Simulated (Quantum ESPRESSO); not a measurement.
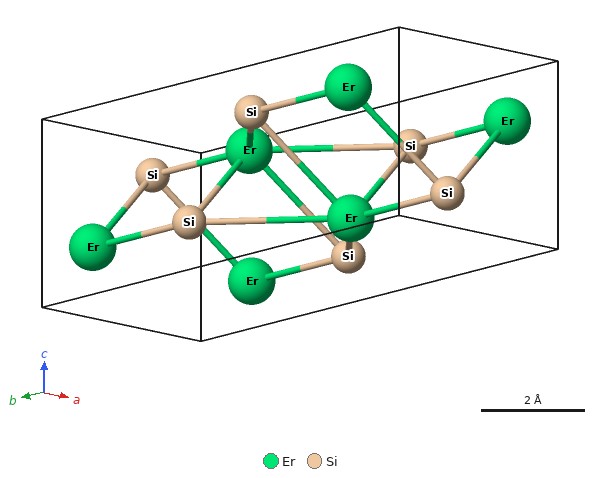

Figure 1. The input geometry (ball-and-stick view of the cell 2 times as large as that of the calculation, set on its symmetry axes, seen at an oblique angle). An atom can appear more than once, as a periodic image.

# ErSi: band-structure run (part 1 of 2)

System: ErSi (Cmcm, 4 atoms in the cell).
Method: Kohn-Sham DFT of a periodic cell, PBEsol, SSSP 1.3 efficiency PBE, spin-polarised (Quantum ESPRESSO 7.5).

The structure derives from an entry of the Crystallography Open Database.

### Input file
```
&CONTROL
  calculation = 'scf'
  prefix = 'pwscf'
  outdir = './tmp'
  pseudo_dir = './pseudo'
  tprnfor = .true.
  tstress = .true.
  disk_io = 'low'
/
&SYSTEM
  ibrav = 0
  celldm(1) = 8
  nat = 4
  ntyp = 2
  ecutwfc = 55
  ecutrho = 440
  nbnd = 39
  input_dft = 'pbesol'
  occupations = 'smearing'
  smearing = 'fd'
  degauss = 0.00367493
  nspin = 2
  starting_magnetization(1) = 0.1364
  starting_magnetization(2) = 0
/
&ELECTRONS
  conv_thr = 8d-10
  electron_maxstep = 120
  mixing_beta = 0.3
/
ATOMIC_SPECIES
Er   167.2590 Er.paw.z_22.atompaw.wentzcovitch.v1.2.upf
Si    28.0850 Si.pbe-n-rrkjus_psl.1.0.0.UPF
CELL_PARAMETERS alat
  0.4954625683003  -1.2227709105157   0.0000000000000
  0.4954625683003   1.2227709105157   0.0000000000000
  0.0000000000000   0.0000000000000   0.8926593781201
ATOMIC_POSITIONS crystal
Er     0.1420000000    0.8580000000    0.2500000000
Er     0.8580000000    0.1420000000    0.7500000000
Si     0.4130000000    0.5870000000    0.2500000000
Si     0.5870000000    0.4130000000    0.7500000000
K_POINTS automatic
7 7 7 0 0 0
```

### File bands.in
```
&CONTROL
  calculation = 'bands'
  prefix = 'pwscf'
  outdir = './tmp'
  pseudo_dir = './pseudo'
  disk_io = 'low'
  verbosity = 'high'
/
&SYSTEM
  ibrav = 0
  celldm(1) = 8
  nat = 4
  ntyp = 2
  ecutwfc = 55
  ecutrho = 440
  nbnd = 39
  input_dft = 'pbesol'
  occupations = 'smearing'
  smearing = 'fd'
  degauss = 0.00367493
  nspin = 2
  starting_magnetization(1) = 0.1364
  starting_magnetization(2) = 0
/
&ELECTRONS
  conv_thr = 1d-08
  electron_maxstep = 120
  mixing_beta = 0.3
  diago_full_acc = .true.
  startingwfc = 'random'
/
ATOMIC_SPECIES
Er   167.2590 Er.paw.z_22.atompaw.wentzcovitch.v1.2.upf
Si    28.0850 Si.pbe-n-rrkjus_psl.1.0.0.UPF
CELL_PARAMETERS alat
  0.4954625683003  -1.2227709105157   0.0000000000000
  0.4954625683003   1.2227709105157   0.0000000000000
  0.0000000000000   0.0000000000000   0.8926593781201
ATOMIC_POSITIONS crystal
Er     0.1420000000    0.8580000000    0.2500000000
Er     0.8580000000    0.1420000000    0.7500000000
Si     0.4130000000    0.5870000000    0.2500000000
Si     0.5870000000    0.4130000000    0.7500000000
K_POINTS crystal
60
 0.0000000000  0.0000000000  0.0000000000 1
 0.0582092127  0.0582092127  0.0000000000 1
 0.1164184253  0.1164184253  0.0000000000 1
 0.1746276380  0.1746276380  0.0000000000 1
 0.2328368507  0.2328368507  0.0000000000 1
 0.2910460633  0.2910460633  0.0000000000 1
 0.0000000000  0.5000000000  0.0000000000 1
 0.0000000000  0.5000000000  0.1000000000 1
 0.0000000000  0.5000000000  0.2000000000 1
 0.0000000000  0.5000000000  0.3000000000 1
 0.0000000000  0.5000000000  0.4000000000 1
 0.0000000000  0.5000000000  0.5000000000 1
 0.1455230317  0.3955230317  0.5000000000 1
 0.2910460633  0.2910460633  0.5000000000 1
 0.2425383861  0.2425383861  0.5000000000 1
 0.1940307089  0.1940307089  0.5000000000 1
 0.1455230317  0.1455230317  0.5000000000 1
 0.0970153544  0.0970153544  0.5000000000 1
 0.0485076772  0.0485076772  0.5000000000 1
 0.0000000000  0.0000000000  0.5000000000 1
 0.0000000000  0.0000000000  0.4166666667 1
 0.0000000000  0.0000000000  0.3333333333 1
 0.0000000000  0.0000000000  0.2500000000 1
 0.0000000000  0.0000000000  0.1666666667 1
 0.0000000000  0.0000000000  0.0833333333 1
 0.0000000000  0.0000000000  0.0000000000 1
-0.1250000000  0.1250000000  0.0000000000 1
-0.2500000000  0.2500000000  0.0000000000 1
-0.3750000000  0.3750000000  0.0000000000 1
-0.5000000000  0.5000000000  0.0000000000 1
-0.4582092127  0.5417907873  0.0000000000 1
-0.4164184253  0.5835815747  0.0000000000 1
-0.3746276380  0.6253723620  0.0000000000 1
-0.3328368507  0.6671631493  0.0000000000 1
-0.2910460633  0.7089539367  0.0000000000 1
-0.2910460633  0.7089539367  0.0833333333 1
-0.2910460633  0.7089539367  0.1666666667 1
-0.2910460633  0.7089539367  0.2500000000 1
-0.2910460633  0.7089539367  0.3333333333 1
-0.2910460633  0.7089539367  0.4166666667 1
-0.2910460633  0.7089539367  0.5000000000 1
-0.3328368507  0.6671631493  0.5000000000 1
-0.3746276380  0.6253723620  0.5000000000 1
-0.4164184253  0.5835815747  0.5000000000 1
-0.4582092127  0.5417907873  0.5000000000 1
-0.5000000000  0.5000000000  0.5000000000 1
-0.5000000000  0.5000000000  0.4375000000 1
-0.5000000000  0.5000000000  0.3750000000 1
-0.5000000000  0.5000000000  0.3125000000 1
-0.5000000000  0.5000000000  0.2500000000 1
-0.5000000000  0.5000000000  0.1875000000 1
-0.5000000000  0.5000000000  0.1250000000 1
-0.5000000000  0.5000000000  0.0625000000 1
-0.5000000000  0.5000000000  0.0000000000 1
 0.0000000000  0.0000000000  0.5000000000 1
-0.1000000000  0.1000000000  0.5000000000 1
-0.2000000000  0.2000000000  0.5000000000 1
-0.3000000000  0.3000000000  0.5000000000 1
-0.4000000000  0.4000000000  0.5000000000 1
-0.5000000000  0.5000000000  0.5000000000 1
```

Launched with:
```bash
OMP_NUM_THREADS=1 mpirun -n 2 pw.x -nk 2 -in pw.in > pw.out
OMP_NUM_THREADS=1 mpirun -n 2 pw.x -nk 2 -in bands.in > bands.out
```

### The program's output
```
This program is part of the open-source Quantum ESPRESSO suite
     for quantum simulation of materials; please cite
         "P. Giannozzi et al., J. Phys.:Condens. Matter 21 395502 (2009);
         "P. Giannozzi et al., J. Phys.:Condens. Matter 29 465901 (2017);
         "P. Giannozzi et al., J. Chem. Phys. 152 154105 (2020);
          URL
     in publications or presentations arising from this work. More details at

     file Er.paw.z_22.atompaw.wentzcovitch.v1.2.upf: wavefunction(s)  6S 0P 5D 0D 4F 0F renormalized

     IMPORTANT: XC functional enforced from input :
     Exchange-correlation= PBESOL
                           (   1   4  10   8   0   0   0)
     Any further DFT definition will be discarded
     Please, verify this is what you really want

     Message from routine setup:
     using ibrav=0 with symmetry is DISCOURAGED, use correct ibrav instead

     K-points division:     npool     =       2
     Subspace diagonalization in iterative solution of the eigenvalue problem:
     a serial algorithm will be used

     G-vector sticks info
     --------------------
     sticks:   dense  smooth     PW     G-vecs:    dense   smooth      PW
     Sum        2723    1353    415                86421    30461    5145

     Using Slab Decomposition

     bravais-lattice index     =            0
     lattice parameter (alat)  =       8.0000  a.u.
     unit-cell volume          =     553.7856 (a.u.)^3
     number of atoms/cell      =            4
     number of atomic types    =            2
     number of electrons       =        52.00
     number of Kohn-Sham states=           39
     kinetic-energy cutoff     =      55.0000  Ry
     charge density cutoff     =     440.0000  Ry
     scf convergence threshold =      8.0E-10
     mixing beta               =       0.3000
     number of iterations used =            8  plain     mixing
     Exchange-correlation= PBESOL
                           (   1   4  10   8   0   0   0)

     celldm(1)=   8.000000  celldm(2)=   0.000000  celldm(3)=   0.000000
     celldm(4)=   0.000000  celldm(5)=   0.000000  celldm(6)=   0.000000

     crystal axes: (cart. coord. in units of alat)
               a(1) = (   0.495463  -1.222771   0.000000 )
               a(2) = (   0.495463   1.222771   0.000000 )
               a(3) = (   0.000000   0.000000   0.892659 )

     reciprocal axes: (cart. coord. in units 2 pi/alat)
               b(1) = (  1.009158 -0.408907  0.000000 )
               b(2) = (  1.009158  0.408907 -0.000000 )
               b(3) = ( -0.000000  0.000000  1.120248 )

     PseudoPot. # 1 for Er read from file:
     Er.paw.z_22.atompaw.wentzcovitch.v1.2.upf
     Pseudo is Projector augmented-wave + core cor, Zval = 22.0
     Generated using ATOMPAW code
     Shape of augmentation charge: BESSEL
     Using radial grid of 1114 points,  8 beta functions with:
                l(1) =   0
                l(2) =   0
                l(3) =   1
                l(4) =   1
                l(5) =   2
                l(6) =   2
                l(7) =   3
                l(8) =   3
     Q(r) pseudized with 0 coefficients

     PseudoPot. # 2 for Si read from file:
     Si.pbe-n-rrkjus_psl.1.0.0.UPF
     Pseudo is Ultrasoft + core correction, Zval =  4.0
     Generated using "atomic" code by A. Dal Corso  v.5.1
     Using radial grid of 1141 points,  6 beta functions with:
                l(1) =   0
                l(2) =   0
                l(3) =   1
                l(4) =   1
                l(5) =   2
                l(6) =   2
     Q(r) pseudized with 0 coefficients

     atomic species   valence    mass     pseudopotential
     Er               22.00   167.25900     Er( 1.00)
     Si                4.00    28.08500     Si( 1.00)

     Starting magnetic structure
     atomic species   magnetization
     Er              0.136
     Si              0.000

      8 Sym. Ops., with inversion, found ( 4 have fractional translation)

   Cartesian axes

     site n.     atom                  positions (alat units)
         1        Er     tau(   1) = (   0.4954626   0.8755040   0.2231648  )
         2        Er     tau(   2) = (   0.4954626  -0.8755040   0.6694945  )
         3        Si     tau(   3) = (   0.4954626   0.2127621   0.2231648  )
         4        Si     tau(   4) = (   0.4954626  -0.2127621   0.6694945  )

     number of k points=    64  Fermi-Dirac smearing, width (Ry)=  0.0037
                       cart. coord. in units 2pi/alat
        k(    1) = (   0.0000000   0.0000000   0.0000000), wk =   0.0029155
        k(    2) = (   0.0000000   0.0000000   0.1600354), wk =   0.0058309
        k(    3) = (   0.0000000   0.0000000   0.3200709), wk =   0.0058309
        k(    4) = (   0.0000000   0.0000000   0.4801063), wk =   0.0058309
        k(    5) = (   0.1441654   0.0584153   0.0000000), wk =   0.0116618
        k(    6) = (   0.1441654   0.0584153   0.1600354), wk =   0.0233236
        k(    7) = (   0.1441654   0.0584153   0.3200709), wk =   0.0233236
        k(    8) = (   0.1441654   0.0584153   0.4801063), wk =   0.0233236
        k(    9) = (   0.2883308   0.1168307   0.0000000), wk =   0.0116618
        k(   10) = (   0.2883308   0.1168307   0.1600354), wk =   0.0233236
        k(   11) = (   0.2883308   0.1168307   0.3200709), wk =   0.0233236
        k(   12) = (   0.2883308   0.1168307   0.4801063), wk =   0.0233236
        k(   13) = (   0.4324963   0.1752460   0.0000000), wk =   0.0116618
        k(   14) = (   0.4324963   0.1752460   0.1600354), wk =   0.0233236
        k(   15) = (   0.4324963   0.1752460   0.3200709), wk =   0.0233236
        k(   16) = (   0.4324963   0.1752460   0.4801063), wk =   0.0233236
        k(   17) = (   0.2883308   0.0000000   0.0000000), wk =   0.0058309
        k(   18) = (   0.2883308   0.0000000   0.1600354), wk =   0.0116618
        k(   19) = (   0.2883308   0.0000000   0.3200709), wk =   0.0116618
        k(   20) = (   0.2883308   0.0000000   0.4801063), wk =   0.0116618
        k(   21) = (   0.4324963   0.0584153   0.0000000), wk =   0.0116618
        k(   22) = (   0.4324963   0.0584153   0.1600354), wk =   0.0233236
        k(   23) = (   0.4324963   0.0584153   0.3200709), wk =   0.0233236
        k(   24) = (   0.4324963   0.0584153   0.4801063), wk =   0.0233236
        k(   25) = (   0.5766617   0.1168307   0.0000000), wk =   0.0116618
        k(   26) = (   0.5766617   0.1168307   0.1600354), wk =   0.0233236
        k(   27) = (   0.5766617   0.1168307   0.3200709), wk =   0.0233236
        k(   28) = (   0.5766617   0.1168307   0.4801063), wk =   0.0233236
        k(   29) = (  -0.2883308  -0.2336613   0.0000000), wk =   0.0116618
        k(   30) = (  -0.2883308  -0.2336613   0.1600354), wk =   0.0233236
        k(   31) = (  -0.2883308  -0.2336613   0.3200709), wk =   0.0233236
        k(   32) = (  -0.2883308  -0.2336613   0.4801063), wk =   0.0233236
        k(   33) = (  -0.1441654  -0.1752460   0.0000000), wk =   0.0116618
        k(   34) = (  -0.1441654  -0.1752460   0.1600354), wk =   0.0233236
        k(   35) = (  -0.1441654  -0.1752460   0.3200709), wk =   0.0233236
        k(   36) = (  -0.1441654  -0.1752460   0.4801063), wk =   0.0233236
        k(   37) = (  -0.0000000  -0.1168307   0.0000000), wk =   0.0058309
        k(   38) = (  -0.0000000  -0.1168307   0.1600354), wk =   0.0116618
        k(   39) = (  -0.0000000  -0.1168307   0.3200709), wk =   0.0116618
        k(   40) = (  -0.0000000  -0.1168307   0.4801063), wk =   0.0116618
        k(   41) = (   0.5766617   0.0000000   0.0000000), wk =   0.0058309
        k(   42) = (   0.5766617   0.0000000   0.1600354), wk =   0.0116618
        k(   43) = (   0.5766617   0.0000000   0.3200709), wk =   0.0116618
        k(   44) = (   0.5766617   0.0000000   0.4801063), wk =   0.0116618
        k(   45) = (   0.7208271   0.0584153   0.0000000), wk =   0.0116618
        k(   46) = (   0.7208271   0.0584153   0.1600354), wk =   0.0233236
        k(   47) = (   0.7208271   0.0584153   0.3200709), wk =   0.0233236
        k(   48) = (   0.7208271   0.0584153   0.4801063), wk =   0.0233236
        k(   49) = (  -0.1441654  -0.2920767   0.0000000), wk =   0.0116618
        k(   50) = (  -0.1441654  -0.2920767   0.1600354), wk =   0.0233236
        k(   51) = (  -0.1441654  -0.2920767   0.3200709), wk =   0.0233236
        k(   52) = (  -0.1441654  -0.2920767   0.4801063), wk =   0.0233236
        k(   53) = (  -0.0000000  -0.2336613   0.0000000), wk =   0.0058309
        k(   54) = (  -0.0000000  -0.2336613   0.1600354), wk =   0.0116618
        k(   55) = (  -0.0000000  -0.2336613   0.3200709), wk =   0.0116618
        k(   56) = (  -0.0000000  -0.2336613   0.4801063), wk =   0.0116618
        k(   57) = (   0.8649925  -0.0000000   0.0000000), wk =   0.0058309
        k(   58) = (   0.8649925  -0.0000000   0.1600354), wk =   0.0116618
        k(   59) = (   0.8649925  -0.0000000   0.3200709), wk =   0.0116618
        k(   60) = (   0.8649925  -0.0000000   0.4801063), wk =   0.0116618
        k(   61) = (  -0.0000000  -0.3504920   0.0000000), wk =   0.0058309
        k(   62) = (  -0.0000000  -0.3504920   0.1600354), wk =   0.0116618
        k(   63) = (  -0.0000000  -0.3504920   0.3200709), wk =   0.0116618
        k(   64) = (  -0.0000000  -0.3504920   0.4801063), wk =   0.0116618

     Dense  grid:    86421 G-vectors     FFT dimensions: (  72,  72,  48)

     Smooth grid:    30461 G-vectors     FFT dimensions: (  50,  50,  36)

     Generating pointlists ...
     new r_m :   0.2734 (alat units)  2.1870 (a.u.) for type    1
     new r_m :   0.2544 (alat units)  2.0350 (a.u.) for type    2

     Initial potential from superposition of free atoms
```

Timing: the PBEsol band structure behind this (4 atoms in its input) took 15 min of wall time on 2 MPI ranks of Arm Neoverse V1. The host was shared with other jobs, which can slow a run.
